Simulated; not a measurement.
## The energy per atom of IO2 (P2_1/c)

A reference phase for chemical potentials: IO2 (P2_1/c).

Program: an electronic-structure code. Level of theory: plane-wave PAW DFT, r2SCAN; relaxation of a reference phase for chemical potentials; PAW set soft_1. Results are calculated unless marked as measured.

### Step 1. The structure

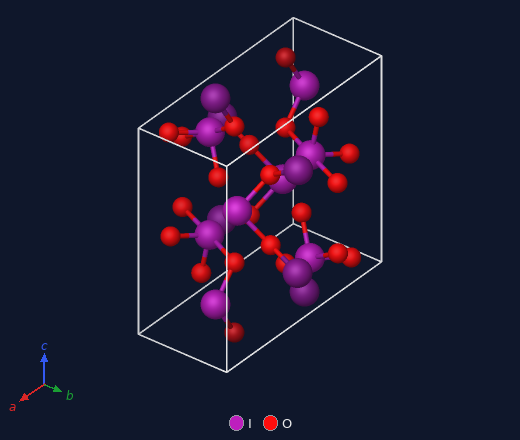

Start, viewed from a free direction; iodine pink, oxygen red. Some periodic images of atoms are drawn too.

### Step 2. Reference phase

Lattice and positions are set free, within the symmetry that the program keeps.

Input file r2scan/input.yaml:

```yaml
crystal:
  lattice:
    - [7.8274367, 0.0, 0.0]
    - [0.0, 6.7669021, 0.0]
    - [-3.727337, 0.0, 7.4148724]
  atoms:
    - { symbol: I, position: [0.85976197, 0.87376219, 0.68525461] }
    - { symbol: I, position: [0.14023803, 0.37376219, 0.81474539] }
    - { symbol: I, position: [0.14023803, 0.12623781, 0.31474539] }
    - { symbol: I, position: [0.85976197, 0.62623781, 0.18525461] }
    - { symbol: I, position: [0.31763152, 0.7459374, 0.14276132] }
    - { symbol: I, position: [0.68236848, 0.2459374, 0.35723868] }
    - { symbol: I, position: [0.68236848, 0.2540626, 0.85723868] }
    - { symbol: I, position: [0.31763152, 0.7540626, 0.64276132] }
    - { symbol: O, position: [0.05873161, 0.74054816, 0.50851749] }
    - { symbol: O, position: [0.94126839, 0.24054816, 0.99148251] }
    - { symbol: O, position: [0.94126839, 0.25945184, 0.49148251] }
    - { symbol: O, position: [0.05873161, 0.75945184, 0.00851749] }
    - { symbol: O, position: [0.31806579, 0.65306369, 0.34485039] }
    - { symbol: O, position: [0.68193421, 0.15306369, 0.15514961] }
    - { symbol: O, position: [0.68193421, 0.34693631, 0.65514961] }
    - { symbol: O, position: [0.31806579, 0.84693631, 0.84485039] }
    - { symbol: O, position: [0.69068953, 0.95598555, 0.44315806] }
    - { symbol: O, position: [0.30931047, 0.45598555, 0.05684194] }
    - { symbol: O, position: [0.30931047, 0.04401445, 0.55684194] }
    - { symbol: O, position: [0.69068953, 0.54401445, 0.94315806] }
    - { symbol: O, position: [0.69160587, 0.95183719, 0.78410942] }
    - { symbol: O, position: [0.30839413, 0.45183719, 0.71589058] }
    - { symbol: O, position: [0.30839413, 0.04816281, 0.21589058] }
    - { symbol: O, position: [0.69160587, 0.54816281, 0.28410942] }
basis:
  ecutwfc: 500
  xc_grid: 2
hamiltonian:
  xc: r2scan
  pseudopotentials: { kind: paw, paw: { folder: soft_1 } }
kpoints:
  mp_grid: { grid: [4, 4, 4] }
scf:
  occupations: { method: fermi_dirac, width: 0.01 }
  max_iter: 150
output:
  forces: true
  stress: true
relax:
  f_tol: 0.01
  max_steps: 60
  cell: {}
checkpoint:
  write: "../r2scan.run"
  compress: false
  write_wavefunctions: false
  write_every: 100000
```

The run is started by

```bash
$ dft run input.yaml --threads 4 --pin off --max-ram 6594MiB --backend cpu --events-out ev --progress --plain --runs-dir out
```

Numbers of over 12 decimals in the logs are rounded to 6 here.

What it wrote:

```text
[... repeated set-up lines and file paths are left out, and long positions are rounded to six places ...]
Engine: dft, aarch64-unknown-linux-gnu
Pseudopotentials: kind: paw
Pseudopotential: I, paw, valence charge 17, recommended cutoff 500 eV (meta_gga), soft_1/I.paw
Pseudopotential: O, paw, valence charge 6, recommended cutoff 500 eV (meta_gga), soft_1/O.paw
Functional definition: r2SCAN
  parameter k0 = 0.174
  parameter k1 = 0.065
  parameter a1 = 4.9479
  exchange = r2scan_x(k0 = k0, k1 = k1, a1 = a1)
  correlation = r2scan_c
Crystal: 24 atoms, lattice volume = 392.747 Å³
Basis set: ecut = 500 eV, 9979 PW (Γ), exchange–correlation on 120×100×128 points (8 copies of the dense FFT grid, shifted against one another)
Bands: 140, of which v1, the nominal top of the filled ones, is band 116 counted from 1 (115 counted from 0)
Symmetry: 4 space group operations
Space group: P21/c (ITA 14), of the structure as read, at distance tolerance 7.3e-5 Å
k-points: 30 of 64
Non-local potential: I, projectors of the file, l = 0: 2, l = 1: 2, l = 2: 2, l = 3: 1
Non-local potential: O, projectors of the file, l = 0: 2, l = 1: 2, l = 2: 1
PAW form: soft (Blöchl's): semilocal exchange-correlation on the pseudo side does not see the compensation charge
PAW frozen core: I, regenerated for the run's functional (the file was generated under x = pbe(κ = 0.804, μ = 0.219515), c = pbe(β = 0.066725))
PAW frozen core: O, regenerated for the run's functional (the file was generated under x = pbe(κ = 0.804, μ = 0.219515), c = pbe(β = 0.066725))
PAW one-centre angular grid: I, 590 points (default); XC on 160 Gauss nodes
PAW one-centre angular grid: O, 302 points (default); XC on 160 Gauss nodes
Initial density: superposition of atomic densities (chi_scale 0.1, normalization cell, long waves kept (reshape's long-wave potential 0.13 eV rms))
Initial wavefunctions: pseudopotential atomic-orbital guess
Functional: x = r2scan, c = r2scan; τ floored in thin density (d = 2e-4 eV/Å³)
SCF iter   1: F=—  HF=-69293.243130 eV  |F-HF|=—  |Δ(HF+E_count)|=         —  Δρ=9.94e-2  dr2=4.08e1  dr2_τ=3.37e0  ethr=3.10e-3  ⟨swp⟩=7.0  Hψ=17856  notcnv=0  defer=93
preconditioner: auto → Resta (q_TF=auto, 2.499 Å⁻¹)  ε∞=3.8  [insulator: Δε(μ)=2.011 eV  Ē_g=13.824 eV  σ=0.010 eV  W_gap=1.00  n_scr=106 (ndim 8)  ℏωp=23.1 eV  f_vac=0.076  D(μ)=0.00/eV (n_scr^D=0)  ε∞_Penn≈3.8]
SCF iter   2: F=—  HF=-69285.474449 eV  |F-HF|=—  |Δ(HF+E_count)|=    7.77e0  Δρ=4.12e-2  dr2=3.15e0  dr2_τ=8.36e-1  ethr=3.10e-3  ⟨swp⟩=3.7  Hψ=7607  notcnv=0  defer=521
SCF iter   3: F=—  HF=-69285.450465 eV  |F-HF|=—  |Δ(HF+E_count)|=   2.40e-2  Δρ=1.89e-2  dr2=8.97e-1  dr2_τ=4.49e-2  ethr=1.36e-3  ⟨swp⟩=2.3  Hψ=4859  notcnv=0  defer=341
automatic band count: iteration 3 solves 134 bands in place of 140: the levels show a gap, and the empty bands left out lie too high to hold charge; the band table lists the bands solved (type scf.n_extra_bands for more)
SCF iter   4: F=—  HF=-69285.491689 eV  |F-HF|=—  |Δ(HF+E_count)|=   4.12e-2  Δρ=3.07e-3  dr2=2.66e-2  dr2_τ=2.99e-3  ethr=3.87e-4  ⟨swp⟩=3.0  Hψ=5878  notcnv=0  defer=341
SCF iter   5: F=—  HF=-69285.505683 eV  |F-HF|=—  |Δ(HF+E_count)|=   1.40e-2  Δρ=2.13e-3  dr2=1.60e-2  dr2_τ=1.69e-3  ethr=1.15e-5  ⟨swp⟩=3.5  Hψ=6401  notcnv=0  defer=341
SCF iter   6: F=—  HF=-69285.504180 eV  |F-HF|=—  |Δ(HF+E_count)|=   1.50e-3  Δρ=4.67e-4  dr2=6.71e-4  dr2_τ=5.52e-5  ethr=6.88e-6  ⟨swp⟩=3.1  Hψ=6012  notcnv=0  defer=341
SCF iter   7: F=—  HF=-69285.504738 eV  |F-HF|=—  |Δ(HF+E_count)|=   5.58e-4  Δρ=2.25e-4  dr2=1.73e-4  dr2_τ=1.73e-5  ethr=2.89e-7  ⟨swp⟩=2.0  Hψ=6033  notcnv=0  defer=341
SCF iter   8: F=—  HF=-69285.504737 eV  |F-HF|=—  |Δ(HF+E_count)|=   4.30e-7  Δρ=8.58e-5  dr2=2.79e-5  dr2_τ=2.87e-6  ethr=7.48e-8  ⟨swp⟩=2.0  Hψ=5927  notcnv=0  defer=341
SCF iter   9: F=—  HF=-69285.504568 eV  |F-HF|=—  |Δ(HF+E_count)|=   1.69e-4  Δρ=2.02e-5  dr2=1.94e-6  dr2_τ=8.70e-8  ethr=1.20e-8  ⟨swp⟩=2.0  Hψ=5272  notcnv=0  defer=341
SCF iter  10: F=—  HF=-69285.504569 eV  |F-HF|=—  |Δ(HF+E_count)|=   1.29e-6  Δρ=8.26e-6  dr2=2.59e-7  dr2_τ=1.82e-8  ethr=8.38e-10  ⟨swp⟩=2.0  Hψ=5509  notcnv=0  defer=341
SCF iter  11: F=—  HF=-69285.504569 eV  |F-HF|=—  |Δ(HF+E_count)|=   9.01e-8  Δρ=7.57e-6  dr2=2.00e-7  dr2_τ=1.98e-8  ethr=4.31e-11  ⟨swp⟩=5.0  Hψ=14560  notcnv=0
SCF iter  12: F=-69285.504569 eV  HF=-69285.504569 eV  |F-HF|=1.25e-9  |Δ(HF+E_count)|=   2.82e-8  Δρ=1.32e-6  dr2=6.20e-9  dr2_τ=3.02e-10  ethr=4.31e-11  ⟨swp⟩=3.0  Hψ=13721  notcnv=0
SCF 1 converged in 12 iterations: F = -69285.504569 eV  dr2 = 6.20e-9
  greatest PAW one-centre occupation: 0.999 electrons in one spin orbital (limit 2), on the I atom at site 6 (counted from 0), in its partial waves of l = 2
relax step   1: F+E_penalty+E_count = -69285.50456914 eV  Δ(F+E_penalty+E_count) = +0.000e0 eV  max|allowed force component| = 7.747e-2 eV/Å  Δτ_max = 0.0000 Å  P = +0.450 GPa  Ω = 392.747 Å³  (12 SCF iters, dr2 threshold 1.00e-7 eV, accepted)
[... the SCF cycles and remarks between the steps are left out from here to the last step ...]
relax step   2: F+E_penalty+E_count = -69285.50945444 eV  Δ(F+E_penalty+E_count) = -4.885e-3 eV  max|allowed force component| = 1.094e-1 eV/Å  Δτ_max = 0.0339 Å  P = -0.218 GPa  Ω = 401.466 Å³  energy of the carried Pulay correction = -4.369e-3 eV  (8 SCF iters, dr2 threshold 8.21e-7 eV, accepted)
relax step   3: F+E_penalty+E_count = -69285.51383628 eV  Δ(F+E_penalty+E_count) = -4.382e-3 eV  max|allowed force component| = 7.098e-2 eV/Å  Δτ_max = 0.0121 Å  P = -0.129 GPa  Ω = 400.296 Å³  energy of the carried Pulay correction = -3.789e-3 eV  (7 SCF iters, dr2 threshold 7.48e-7 eV, accepted)
relax step   4: F+E_penalty+E_count = -69285.51353159 eV  Δ(F+E_penalty+E_count) = +3.047e-4 eV  max|allowed force component| = 3.813e-2 eV/Å  Δτ_max = 0.0075 Å  P = -0.020 GPa  Ω = 400.714 Å³  energy of the carried Pulay correction = -3.997e-3 eV  (7 SCF iters, dr2 threshold 3.15e-7 eV, rejected (line search))
relax step   5: F+E_penalty+E_count = -69285.51482961 eV  Δ(F+E_penalty+E_count) = -9.933e-4 eV  max|allowed force component| = 8.851e-3 eV/Å  Δτ_max = 0.0027 Å  P = +0.019 GPa  Ω = 399.994 Å³  energy of the carried Pulay correction = -3.638e-3 eV  (11 SCF iters, accepted)
relax step   6: F+E_penalty+E_count = -69285.51511429 eV  Δ(F+E_penalty+E_count) = -2.847e-4 eV  max|allowed force component| = 9.128e-3 eV/Å  Δτ_max = 0.0056 Å  P = +0.018 GPa  Ω = 400.027 Å³  energy of the carried Pulay correction = -3.655e-3 eV  (8 SCF iters, dr2 threshold 7.65e-9 eV, accepted)
Initial wavefunctions: pseudopotential atomic-orbital guess (no wavefunctions were taken with the density)
iter 1 solved again at ethr=2.47e-7 eV; its pass at ethr=3.10e-3 eV (dr2=5.72e-4 eV) is discarded
SCF iter   1: F=—  HF=-69285.515348 eV  |F-HF|=—  |Δ(HF+E_count)|=         —  Δρ=3.29e-4  dr2=8.50e-6  dr2_τ=4.02e-6  ethr=2.47e-7  ⟨swp⟩=6.0  Hψ=34250  notcnv=0
SCF iter   2: F=—  HF=-69285.518481 eV  |F-HF|=—  |Δ(HF+E_count)|=   3.13e-3  Δρ=1.66e-4  dr2=2.19e-6  dr2_τ=4.87e-5  ethr=3.66e-9  ⟨swp⟩=2.2  Hψ=7847  notcnv=0
SCF iter   3: F=—  HF=-69285.518742 eV  |F-HF|=—  |Δ(HF+E_count)|=   2.61e-4  Δρ=6.84e-6  dr2=1.28e-7  dr2_τ=3.35e-8  ethr=9.46e-10  ⟨swp⟩=2.0  Hψ=6940  notcnv=0
SCF iter   4: F=—  HF=-69285.518742 eV  |F-HF|=—  |Δ(HF+E_count)|=   1.64e-7  Δρ=1.74e-6  dr2=6.56e-9  dr2_τ=1.42e-9  ethr=5.50e-11  ⟨swp⟩=2.0  Hψ=6208  notcnv=0
SCF iter   5: F=—  HF=-69285.518742 eV  |F-HF|=—  |Δ(HF+E_count)|=   1.74e-8  Δρ=8.53e-7  dr2=1.71e-9  dr2_τ=1.95e-10  ethr=2.83e-12  ⟨swp⟩=2.0  Hψ=6411  notcnv=0
SCF iter   6: F=—  HF=-69285.518742 eV  |F-HF|=—  |Δ(HF+E_count)|=  7.86e-10  Δρ=5.13e-7  dr2=7.70e-10  dr2_τ=7.49e-11  ethr=1.00e-12  ⟨swp⟩=2.0  Hψ=6399  notcnv=0
SCF iter   7: F=-69285.518742 eV  HF=-69285.518742 eV  |F-HF|=1.02e-10  |Δ(HF+E_count)|=  2.91e-11  Δρ=1.08e-7  dr2=3.51e-11  dr2_τ=2.26e-12  ethr=1.00e-12  ⟨swp⟩=4.0  Hψ=14494  notcnv=0
SCF 7 converged in 7 iterations: F = -69285.518742 eV  dr2 = 3.51e-11
relax step   7: F+E_penalty+E_count = -69285.51874212 eV  Δ(F+E_penalty+E_count) = -3.628e-3 eV  max|allowed force component| = 9.004e-3 eV/Å  Δτ_max = 0.0000 Å  P = +0.013 GPa  Ω = 400.027 Å³  stress off target by 3.33e-2 GPa  SCF on the basis re-selected at this cell (its energy is not comparable with the rows above)  (7 SCF iters)
basis re-selected at this cell: Δ(F+E_penalty+E_count) = -3.628e-3 eV, ΔP = -0.005 GPa vs the last step (what re-selecting the basis moved, of the pressure what is left beyond the Pulay correction that the steps carried, after the strain that the cell walked [...]
SCF converged after 7 iterations
Free energy (F): -69285.518742 eV
Harris-Foulkes:  -69285.518742 eV  (|F-HF|=1.02e-10)
Internal energy: -69285.518742 eV  (E = F + TS)
E sigma→0 (E₀):  -69285.518742 eV
Fermi energy:    8.027243 eV
--- Per-component energies (eV) ---
  E_band       = -3480.053681
  E_kinetic    = 3992.512581
  E_local      = -23333.663757  (includes V_loc(G=0)·N_el)
  E_nonlocal   = 1683.276798
  E_hartree    = 9962.149667
  E_xc         = -1955.752910
  E_vxc        = -2608.391192  (∫ρ·V_xc dr)
  E_paw        = -41001.203909  (= ΣΔE_a)
  E_vpaw       = -3302.839321  (= ΣTr[D̂ρ^β])
  E_aug_tail   = -0.001009  (compensation charges beyond the density's cutoff)
  E_vtau       = 164.752931  (kinetic-family band-sum trace: ∫τ·v_τ [+ j·A + Jᵃ·Aᵃ] dr)
  E_ewald      = -18632.909867
  E_core_change = 0.073666  (= ΣΔE_core)
  E_smearing   = -0.000000  (= −TS)
  E_closure    = -0.000000  (closes the sum)
  Σ components = -69285.518742   (vs F -69285.518742, Δ=0.00e0)
--- Forces (eV/Å), atoms counted from 1 ---
  atom   1  I      0.00268731     0.00411187     0.00093341
  atom   2  I     -0.00268731     0.00411187    -0.00093341
  atom   3  I     -0.00268731    -0.00411187    -0.00093341
  atom   4  I      0.00268731    -0.00411187     0.00093341
  atom   5  I      0.00353605    -0.00046113    -0.00338077
  atom   6  I     -0.00353605    -0.00046113     0.00338077
  atom   7  I     -0.00353605     0.00046113     0.00338077
  atom   8  I      0.00353605     0.00046113    -0.00338077
  atom   9  O     -0.00900446    -0.00024586    -0.00713331
  atom  10  O      0.00900446    -0.00024586     0.00713331
  atom  11  O      0.00900446     0.00024586     0.00713331
  atom  12  O     -0.00900446     0.00024586    -0.00713331
  atom  13  O     -0.00202767    -0.00665510     0.00757304
  atom  14  O      0.00202767    -0.00665510    -0.00757304
  atom  15  O      0.00202767     0.00665510    -0.00757304
  atom  16  O     -0.00202767     0.00665510     0.00757304
  atom  17  O     -0.00212888    -0.00390715     0.00215185
  atom  18  O      0.00212888    -0.00390715    -0.00215185
  atom  19  O      0.00212888     0.00390715    -0.00215185
  atom  20  O     -0.00212888     0.00390715     0.00215185
  atom  21  O      0.00273954    -0.00894067     0.00092664
  atom  22  O     -0.00273954    -0.00894067    -0.00092664
  atom  23  O     -0.00273954     0.00894067    -0.00092664
  atom  24  O      0.00273954     0.00894067     0.00092664
  max |Σ_I F_I| component: 5.20e-18 eV/Å
--- Stress (GPa, compression-positive) ---
        0.002166       0.000000       0.001131
        0.000000       0.004930       0.000000
        0.001136       0.000000       0.033238
  P = ⅓ Tr σ = 0.0134 GPa (0.134 kbar)
--- Relaxed structure (6 steps of the walk, 5 accepted, 1 SCFs on fresh bases) ---
  F+E_penalty+E_count = -69285.51874212 eV   max|allowed force component| = 9.004e-3 eV/Å   (the final SCF, on the basis selected at the relaxed cell)
  cell:  # Å, volume = 400.0270 Å³
    - [7.853547, 0, 0.00549779]
    - [0, 6.807640, 0]
    - [-3.734562, 0, 7.479545]
  atoms:
    - { symbol: I, position: [0.859061, 0.876145, 0.686994] }
    - { symbol: I, position: [0.140939, 0.376145, 0.813006] }
    - { symbol: I, position: [0.140939, 0.123855, 0.313006] }
    - { symbol: I, position: [0.859061, 0.623855, 0.186994] }
    - { symbol: I, position: [0.314870, 0.744821, 0.139569] }
    - { symbol: I, position: [0.685130, 0.244821, 0.360431] }
    - { symbol: I, position: [0.685130, 0.255179, 0.860431] }
    - { symbol: I, position: [0.314870, 0.755179, 0.639569] }
    - { symbol: O, position: [0.057843, 0.740969, 0.506974] }
    - { symbol: O, position: [0.942157, 0.240969, 0.993026] }
    - { symbol: O, position: [0.942157, 0.259031, 0.493026] }
    - { symbol: O, position: [0.057843, 0.759031, 0.006974] }
    - { symbol: O, position: [0.316125, 0.652093, 0.340016] }
    - { symbol: O, position: [0.683875, 0.152093, 0.159984] }
    - { symbol: O, position: [0.683875, 0.347907, 0.659984] }
    - { symbol: O, position: [0.316125, 0.847907, 0.840016] }
    - { symbol: O, position: [0.691179, 0.957367, 0.446798] }
    - { symbol: O, position: [0.308821, 0.457367, 0.053202] }
    - { symbol: O, position: [0.308821, 0.042633, 0.553202] }
    - { symbol: O, position: [0.691179, 0.542633, 0.946798] }
    - { symbol: O, position: [0.692069, 0.954176, 0.785866] }
    - { symbol: O, position: [0.307931, 0.454176, 0.714134] }
    - { symbol: O, position: [0.307931, 0.045824, 0.214134] }
    - { symbol: O, position: [0.692069, 0.545824, 0.285866] }
```

Elapsed: 5.8 min, on 4 threads of Arm Neoverse V2, shared host; peak memory 2.7 GiB.

The steps of the relaxation:

| step | energy less that of the first step (eV) | largest force component (eV/Å) | pressure (GPa) | volume (Å³) |
| --- | --- | --- | --- | --- |
| 1 | 0.0000 | 0.0775 | 0.45 | 392.75 |
| 2 | -0.0049 | 0.1094 | -0.22 | 401.47 |
| 3 | -0.0093 | 0.0710 | -0.13 | 400.30 |
| 4 | -0.0090 | 0.0381 | -0.02 | 400.71 |
| 5 | -0.0103 | 0.0089 | 0.02 | 399.99 |
| 6 | -0.0105 | 0.0091 | 0.02 | 400.03 |
| 7* | -0.0142 | 0.0090 | 0.01 | 400.03 |

Relaxation steps marked * repeat the geometry before them on a plane-wave basis chosen anew for their cell, so energy and pressure can jump there. Relaxation step 4 was tried and not accepted.

The run keeps the 4 symmetry operations that it works with, so distortions that break them were not tested.

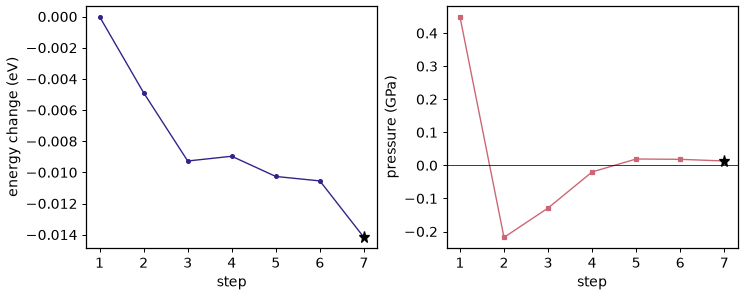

Energy and pressure along the relaxation. Stars mark steps on a basis chosen anew.

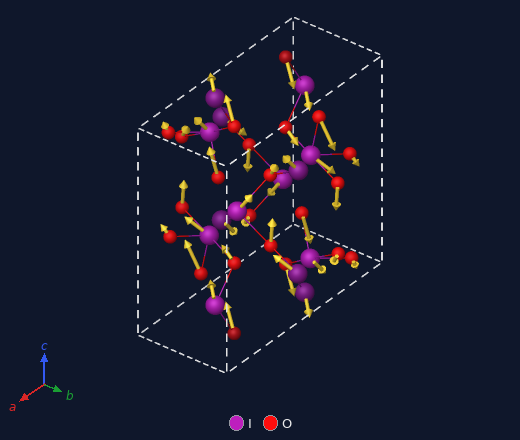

Displacements in the relaxation, exaggerated, measured against the changing cell; the longest in the cell stands for 0.04 Å. Some periodic images of atoms are drawn too.

| cell as run | before | after | change |
| --- | --- | --- | --- |
| a (Å) | 7.827 | 7.854 | +0.3 % |
| b (Å) | 6.767 | 6.808 | +0.6 % |
| c (Å) | 8.299 | 8.360 | +0.7 % |
| β (°) | 116.69 | 116.49 | -0.2 % |
| volume (Å³/atom) | 16.36 | 16.67 | +1.9 % |

The atoms that moved most (Å, as changes of fractional coordinates times the final cell):

| atom | dx | dy | dz | length |
| --- | --- | --- | --- | --- |
| O16 | 0.003 | 0.007 | -0.036 | 0.037 |
| O14 | -0.003 | -0.007 | 0.036 | 0.037 |
| O15 | -0.003 | 0.007 | 0.036 | 0.037 |
| O13 | 0.003 | -0.007 | -0.036 | 0.037 |
| O17 | -0.010 | 0.009 | 0.027 | 0.030 |
| O19 | 0.010 | -0.009 | -0.027 | 0.030 |
| O18 | 0.010 | 0.009 | -0.027 | 0.030 |
| O20 | -0.010 | -0.009 | 0.027 | 0.030 |

Final coordinates:

```xyz
24
Lattice="7.8535 0.0000 0.0055 0.0000 6.8076 0.0000 -3.7346 0.0000 7.4795" Properties=species:S:1:pos:R:3 pbc="T T T"
I     4.1811    5.9645    5.1431
I    -1.9294    2.5607    6.0817
I    -0.0621    0.8432    2.3419
I     6.0483    4.2470    1.4034
I     1.9516    5.0705    1.0456
I     4.0347    1.6667    2.6996
I     2.1674    1.7372    6.4394
I     0.0843    5.1410    4.7854
O    -1.4391    5.0443    3.7923
O     3.6908    1.6404    7.4326
O     5.5580    1.7634    3.6928
O     0.4282    5.1672    0.0525
O     1.2129    4.4392    2.5449
O     4.7734    1.0354    1.2004
O     2.9061    2.3684    4.9401
O    -0.6544    5.7722    6.2847
O     3.7596    6.5174    3.3456
O     2.2267    3.1136    0.3996
O     0.3594    0.2902    4.1394
O     1.8923    3.6940    7.0854
O     2.5003    6.4957    5.8817
O    -0.2486    3.0919    5.3431
O     1.6187    0.3120    1.6033
O     4.3676    3.7158    2.1420
```

Numbers from this step:

| Item | Value |
| --- | --- |
| energy per atom on the program's zero | -2886.8966 eV |

The relaxation ends with a largest force component of 0.0090 eV/Å and a pressure of 0.01 GPa.

### Step 3. Outcome

```yaml
formation_energy_from_i_solid_i2_cmce_and_o_o2_molecule: -0.198 eV/atom
volume_per_atom_start_and_end: 16.36 and 16.67 Å³
cell_vectors_at_the_end_lengths: 7.854, 6.808, 8.360 Å
```

The cell grew by 1.9 % in volume. From the first step to the last the energy fell by 0.014 eV, across changes of basis, and the largest move was 0.037 Å (O16 and 3 other atoms alike). The energy per atom is on the program's own zero and has a meaning only in differences between runs alike.

[Logs are printed without paths, hosts, clocks, repeated set-up lines and the standing remarks that a program may print on its own settings, such as how far it seeks lower states.]

[Elemental Th, Pa, Ac and Ra were run at their measured lattice, without relaxation.]

[Hosts, paths, dates, database ids (printed as entryN), source tags and the programs' standing remarks are cut or masked in the printed files.]
